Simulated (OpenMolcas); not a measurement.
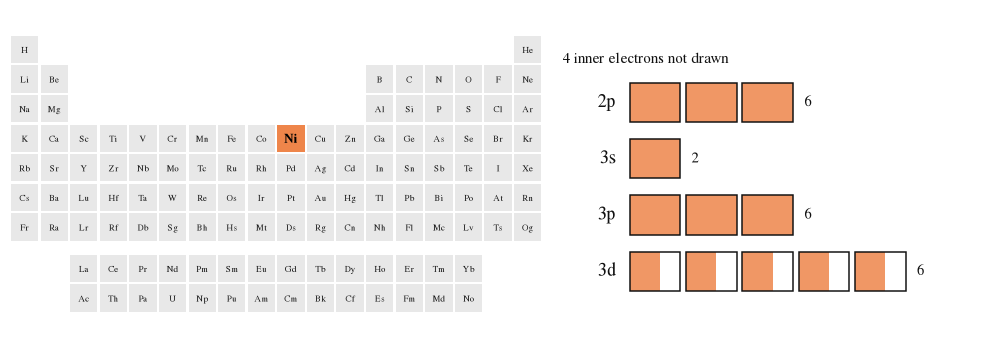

Fig. 1: Left, the place of nickel in the periodic table; right, the outer shells of the leading configuration of the lowest level: a box for each of the 2l + 1 orbitals, shaded by the share of the shell that is filled, with the electron count at the right.

## Multiconfigurational calculation for Ni⁴⁺ (part 1 of 2)

- system: Ni⁴⁺, among 2 point charges of −1 e at 2.16 Å, linear (D∞h), whose field is part of the energies.
- method: state-averaged CASSCF, active space 6 electrons in the shell 3d, basis ANO-RCC-VDZP, DKH2 scalar Hamiltonian, spin-orbit coupling by RASSI with atomic mean-field integrals (OpenMolcas)

**Input**
```
&GATEWAY
Coord
1

Ni 0.0 0.0 0.0
Basis=ANO-RCC-VDZP
Group=XYZ
NoMove
AngMom=0.0 0.0 0.0
AMFI
XField
1 Angstrom 0
0.000000 0.000000 2.160000 -1.000000
&SEWARD
&RASSCF
FileOrb=start.orb
Symmetry=1
Spin=5
nActEl=6 0 0
Inactive=3 6
Ras2=5 0
CIRoot=5 5 1
SDav=5
CIMx=300
Iter=120 100
PrWF=0.3
OrbListing=Nothing
MaxOrb=0
>>> COPY $Project.JobIph JOB001
&RASSCF
FileOrb=start.orb
Symmetry=1
Spin=3
nActEl=6 0 0
Inactive=3 6
Ras2=5 0
CIRoot=45 45 1
SDav=45
CIMx=300
Iter=120 100
PrWF=0.3
OrbListing=Nothing
MaxOrb=0
>>> COPY $Project.JobIph JOB002
&RASSCF
FileOrb=start.orb
Symmetry=1
Spin=1
nActEl=6 0 0
Inactive=3 6
Ras2=5 0
CIRoot=50 50 1
SDav=50
CIMx=300
Iter=120 100
PrWF=0.3
OrbListing=Nothing
MaxOrb=0
>>> COPY $Project.JobIph JOB003
&RASSI
NrOfJobIphs=3 5 45 50
1 2 3 4 5
1 2 3 4 5 6 7 8 9 10 11 12 13 14 15 16 17 18 19 20 21 22 23 24 25 26 27
28 29 30 31 32 33 34 35 36 37 38 39 40 41 42 43 44 45
1 2 3 4 5 6 7 8 9 10 11 12 13 14 15 16 17 18 19 20 21 22 23 24 25 26 27
28 29 30 31 32 33 34 35 36 37 38 39 40 41 42 43 44 45 46 47 48 49 50
IphNames
JOB001
JOB002
JOB003
EJob
SpinOrbit
DIPRint=1.0
SOCoupling=1000.0
Subsets=2
Property=9
'ANGMOM' 1 'ANGMOM' 2 'ANGMOM' 3 'MLTPL  1' 1 'MLTPL  1' 2 'MLTPL  1' 3
'AMFI' 1 'AMFI' 2 'AMFI' 3
SOProperty=3
'ANGMOM' 1 'ANGMOM' 2 'ANGMOM' 3
```

The file start.orb holds starting orbitals from an earlier step. A driver script formed the levels outside the program, from RASSI's spin-orbit matrix and the active-space energies, averaged over the components of each term or state.

Hardware: 1 CPU thread, shared host.

Command:
```bash
OMP_NUM_THREADS=1 MOLCAS_MEM=1689 MOLCAS_PROJECT=a pymolcas a.inp > a.log  # once for each step of the input, in one work folder
```

**The program's output (extracts)**
```
--- SEWARD ---
Basis set label: NI.ANO-RCC...5S4P2D1F.

      Electronic valence basis set:
      ------------------
      Associated Effective Charge  28.000000 au
      Associated Actual Charge     28.000000 au
      Nuclear Model: Point charge

      Shell  nPrim  nBasis  Cartesian Spherical Contaminant
         s      21       5        X
         p      15       4        X
         d      10       2                 X
         f       6       1                 X
                  Relativistic Douglas-Kroll-Hess integrals:
                    - DKH order of Hamiltonian: 2
                    - DKH order of Properties : 0
                  Atomic mean-field integrals
--- RASSCF ---
Wave function specifications:
      -----------------------------

      Number of closed shell electrons          18
      Number of electrons in active shells       6
      Max number of holes in RAS1 space          0
      Max nr of electrons in RAS3 space          0
      Number of inactive orbitals                9
      Number of active orbitals                  5
      Number of secondary orbitals              20
      Spin quantum number                      2.0
      State symmetry                             1
Orbital specifications:
      -----------------------

      Symmetry species                           1   2
                                                ag  au
      Frozen orbitals                            0   0
      Inactive orbitals                          3   6
      Active orbitals                            5   0
      RAS1 orbitals                              0   0
      RAS2 orbitals                              5   0
      RAS3 orbitals                              0   0
      Secondary orbitals                         7  13
      Deleted orbitals                           0   0
      Number of basis functions                 15  19
      Number of CSFs                             5
      Number of root(s) required                 5
      Iter CI   SX   CI       RASSCF       Energy    max ROT     max BLB   max BLB  Level Ln srch  Step   QN
          iter iter root      energy       change     param      element    value   shift minimum  type update
 Nr of preliminary CI iterations:   1
      Total energies have been shifted. Add                -1000.00 au
        1   1    7    0  -516.06261106    0.00E+00  -2.08E-01*   6  13 1  8.75E-01*  0.00   0.00    SX    NO
        2   1    7    0  -516.91524571   -8.53E-01* -3.70E-02    5  11 2  4.09E-01*  0.00   0.00    SX    NO
        3   1    6    0  -516.95132037   -3.61E-02*  3.17E-02    6  12 2 -9.76E-02*  0.00   0.00    SX    NO
        4   1    6    0  -516.95850856   -7.19E-03* -1.70E-02    5  11 2  7.29E-02*  0.00   0.00    SX    NO
        5   1    6    0  -516.96068219   -2.17E-03*  6.25E-03    6  12 2 -4.02E-02*  0.00   0.63    QN   YES
        6   1    5    0  -516.96186003   -1.18E-03*  2.73E-04    6  12 2 -1.08E-03*  0.00   1.04    QN   YES
        7   1    3    0  -516.96186164   -1.61E-06* -3.86E-06    4  10 2  5.34E-05   0.00   1.00    QN   YES
        8   1    3    0  -516.96186164   -1.14E-09  -5.41E-07    5  11 2  6.54E-06   0.00   1.14    QN   YES
      Convergence after  8 iterations
        9   1    3    0  -516.96186164   -1.59E-11  -5.41E-07    6  10 1  5.67E-08   0.00   1.14    QN   YES
      Natural orbitals and occupation numbers for root  1
      sym 1:   1.000000   1.000000   1.000000   1.000000   2.000000
      Natural orbitals and occupation numbers for root  2
      sym 1:   2.000000   1.000000   1.000000   1.000000   1.000000
      Natural orbitals and occupation numbers for root  3
      sym 1:   1.000000   2.000000   1.000000   1.000000   1.000000
::    RASSCF root number  1 Total energy:  -1516.96977309
::    RASSCF root number  2 Total energy:  -1516.96977309
::    RASSCF root number  3 Total energy:  -1516.95852823
::    RASSCF root number  4 Total energy:  -1516.95852823
::    RASSCF root number  5 Total energy:  -1516.95270558
--- RASSCF ---
Wave function specifications:
      -----------------------------

      Number of closed shell electrons          18
      Number of electrons in active shells       6
      Max number of holes in RAS1 space          0
      Max nr of electrons in RAS3 space          0
      Number of inactive orbitals                9
      Number of active orbitals                  5
      Number of secondary orbitals              20
      Spin quantum number                      1.0
      State symmetry                             1
Orbital specifications:
      -----------------------

      Symmetry species                           1   2
                                                ag  au
      Frozen orbitals                            0   0
      Inactive orbitals                          3   6
      Active orbitals                            5   0
      RAS1 orbitals                              0   0
      RAS2 orbitals                              5   0
      RAS3 orbitals                              0   0
      Secondary orbitals                         7  13
      Deleted orbitals                           0   0
      Number of basis functions                 15  19
      Number of CSFs                            45
      Number of root(s) required                45
      Iter CI   SX   CI       RASSCF       Energy    max ROT     max BLB   max BLB  Level Ln srch  Step   QN
          iter iter root      energy       change     param      element    value   shift minimum  type update
 Nr of preliminary CI iterations:   1
      Total energies have been shifted. Add                -1000.00 au
        1   1    5    0  -516.75825939    0.00E+00   8.74E-03    6  13 1 -2.39E-02*  0.00   0.00    SX    NO
        2   1    6    0  -516.75889294   -6.34E-04* -3.52E-03    6  12 2 -1.87E-02*  0.00   0.00    SX    NO
        3   1    6    0  -516.75900926   -1.16E-04*  2.29E-03    6  12 2  8.81E-03*  0.00   0.00    SX    NO
        4   1    5    0  -516.75904796   -3.87E-05* -1.33E-03    6  12 2 -5.50E-03*  0.00   0.00    SX    NO
        5   1    5    0  -516.75906155   -1.36E-05*  4.95E-04    6  12 2  3.22E-03*  0.00   0.63    QN   YES
        6   1    3    0  -516.75906885   -7.31E-06* -1.01E-06    6  13 1 -4.09E-06   0.00   1.00    QN   YES
        7   1    2    0  -516.75906885   -2.21E-11   2.74E-08    6  12 2 -2.28E-07   0.00   1.01    QN   YES
      Convergence after  7 iterations
        8   1    2    0  -516.75906885    0.00E+00   2.74E-08    6  12 2 -3.43E-08   0.00   1.01    QN   YES
      Natural orbitals and occupation numbers for root  1
      sym 1:   1.288699   1.328568   0.765467   1.328568   1.288699
      Natural orbitals and occupation numbers for root  2
      sym 1:   1.327238   1.456228   0.858128   1.049502   1.308905
      Natural orbitals and occupation numbers for root  3
      sym 1:   1.327238   1.049502   0.858128   1.456228   1.308905
::    RASSCF root number  1 Total energy:  -1516.83299133
::    RASSCF root number  2 Total energy:  -1516.83272303
::    RASSCF root number  3 Total energy:  -1516.83272303
::    RASSCF root number  4 Total energy:  -1516.83203768
::    RASSCF root number  5 Total energy:  -1516.83203768
::    RASSCF root number  6 Total energy:  -1516.83116587
::    RASSCF root number  7 Total energy:  -1516.83116587
::    RASSCF root number  8 Total energy:  -1516.82942997
::    RASSCF root number  9 Total energy:  -1516.82942997
::    RASSCF root number 10 Total energy:  -1516.82685262
::    RASSCF root number 11 Total energy:  -1516.82685262
::    RASSCF root number 12 Total energy:  -1516.81720502
::    RASSCF root number 13 Total energy:  -1516.81532407
::    RASSCF root number 14 Total energy:  -1516.81532407
::    RASSCF root number 15 Total energy:  -1516.81125121
::    RASSCF root number 16 Total energy:  -1516.81125121
::    RASSCF root number 17 Total energy:  -1516.81029655
::    RASSCF root number 18 Total energy:  -1516.81029655
::    RASSCF root number 19 Total energy:  -1516.80840870
::    RASSCF root number 20 Total energy:  -1516.80840870
::    RASSCF root number 21 Total energy:  -1516.80690046
::    RASSCF root number 22 Total energy:  -1516.79478217
::    RASSCF root number 23 Total energy:  -1516.79478217
::    RASSCF root number 24 Total energy:  -1516.79474669
::    RASSCF root number 25 Total energy:  -1516.79470647
::    RASSCF root number 26 Total energy:  -1516.79470647
::    RASSCF root number 27 Total energy:  -1516.79449762
::    RASSCF root number 28 Total energy:  -1516.79449762
::    RASSCF root number 29 Total energy:  -1516.79377685
::    RASSCF root number 30 Total energy:  -1516.79377685
--- RASSCF ---
Wave function specifications:
      -----------------------------

      Number of closed shell electrons          18
      Number of electrons in active shells       6
      Max number of holes in RAS1 space          0
      Max nr of electrons in RAS3 space          0
      Number of inactive orbitals                9
      Number of active orbitals                  5
      Number of secondary orbitals              20
      Spin quantum number                      0.0
      State symmetry                             1
Orbital specifications:
      -----------------------

      Symmetry species                           1   2
                                                ag  au
      Frozen orbitals                            0   0
      Inactive orbitals                          3   6
      Active orbitals                            5   0
      RAS1 orbitals                              0   0
      RAS2 orbitals                              5   0
      RAS3 orbitals                              0   0
      Secondary orbitals                         7  13
      Deleted orbitals                           0   0
      Number of basis functions                 15  19
      Number of CSFs                            50
      Number of root(s) required                50
      Iter CI   SX   CI       RASSCF       Energy    max ROT     max BLB   max BLB  Level Ln srch  Step   QN
          iter iter root      energy       change     param      element    value   shift minimum  type update
 Nr of preliminary CI iterations:   1
      Total energies have been shifted. Add                -1000.00 au
        1   1    5    0  -516.65807742    0.00E+00   3.63E-03    5  12 1 -9.81E-03*  0.00   0.00    SX    NO
        2   1    6    0  -516.65823587   -1.58E-04* -1.44E-03    6  12 2 -9.40E-03*  0.00   0.00    SX    NO
        3   1    5    0  -516.65826497   -2.91E-05* -9.44E-04    6  12 2  4.43E-03*  0.00   0.00    SX    NO
        4   1    5    0  -516.65827473   -9.76E-06*  5.49E-04    6  12 2 -2.77E-03*  0.00   0.00    SX    NO
        5   1    5    0  -516.65827816   -3.43E-06*  2.05E-04    6  12 2  1.62E-03*  0.00   0.63    QN   YES
        6   1    2    0  -516.65828002   -1.86E-06*  2.84E-07    5  12 1 -1.06E-06   0.00   1.00    QN   YES
        7   1    2    0  -516.65828002   -2.27E-13   2.26E-08    6  12 2 -1.64E-07   0.00   0.36    QN   YES
      Convergence after  7 iterations
        8   1    2    0  -516.65828002   -1.36E-12   2.26E-08    6  12 2 -1.52E-08   0.00   0.36    QN   YES
      Natural orbitals and occupation numbers for root  1
      sym 1:   0.928406   1.486549   0.928406   1.170090   1.486549
      Natural orbitals and occupation numbers for root  2
      sym 1:   0.887003   1.465580   1.024026   0.993175   1.630216
      Natural orbitals and occupation numbers for root  3
      sym 1:   1.024026   1.465580   0.887003   1.630216   0.993175
::    RASSCF root number  1 Total energy:  -1516.76909542
::    RASSCF root number  2 Total energy:  -1516.76878983
::    RASSCF root number  3 Total energy:  -1516.76878983
::    RASSCF root number  4 Total energy:  -1516.76789091
::    RASSCF root number  5 Total energy:  -1516.76789091
::    RASSCF root number  6 Total energy:  -1516.76636472
::    RASSCF root number  7 Total energy:  -1516.76636472
::    RASSCF root number  8 Total energy:  -1516.76397736
::    RASSCF root number  9 Total energy:  -1516.76397736
::    RASSCF root number 10 Total energy:  -1516.76029773
::    RASSCF root number 11 Total energy:  -1516.76029773
::    RASSCF root number 12 Total energy:  -1516.75748811
::    RASSCF root number 13 Total energy:  -1516.75748811
::    RASSCF root number 14 Total energy:  -1516.75475521
::    RASSCF root number 15 Total energy:  -1516.75475521
::    RASSCF root number 16 Total energy:  -1516.75286348
::    RASSCF root number 17 Total energy:  -1516.75286348
::    RASSCF root number 18 Total energy:  -1516.75133478
::    RASSCF root number 19 Total energy:  -1516.75133478
::    RASSCF root number 20 Total energy:  -1516.75094581
::    RASSCF root number 21 Total energy:  -1516.75094581
::    RASSCF root number 22 Total energy:  -1516.75085040
::    RASSCF root number 23 Total energy:  -1516.72168600
::    RASSCF root number 24 Total energy:  -1516.70455647
::    RASSCF root number 25 Total energy:  -1516.70455647
::    RASSCF root number 26 Total energy:  -1516.70150869
::    RASSCF root number 27 Total energy:  -1516.69738272
::    RASSCF root number 28 Total energy:  -1516.69738272
::    RASSCF root number 29 Total energy:  -1516.66798125
::    RASSCF root number 30 Total energy:  -1516.66555559
```

(Continued in part 2.) Outcome of the run: converged.

The OpenMolcas run behind this took 21 s of wall time on one thread (processor not recorded).
